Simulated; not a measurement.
# CaPd₂Ge₂ seen along its three axes

CaPd₂Ge₂ (space group I4/mmm, No. 139); a = 4.218 Å and c = 10.015 Å. This is the relaxed structure, by LDA.

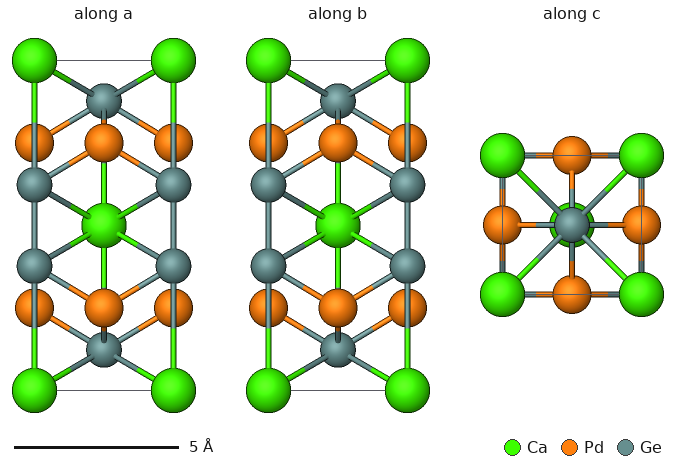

Down c the outline of the cell is a square, 4.22 Å on a side. The other two views show the cell's height c = 10.01 Å.

Atoms that lie behind one another merge in such a view: the 27 balls drawn show at 17 places down a, 17 places down b and 9 places down c.

Run time: 8.2 s on 1 × NVIDIA GB200 (shared by up to 2 runs) with 16 threads of Arm Neoverse V2, shared host (cell relaxation, LDA, CaGe2Pd2, 5 atoms, k-mesh 12×12×12, cutoff 420 eV).
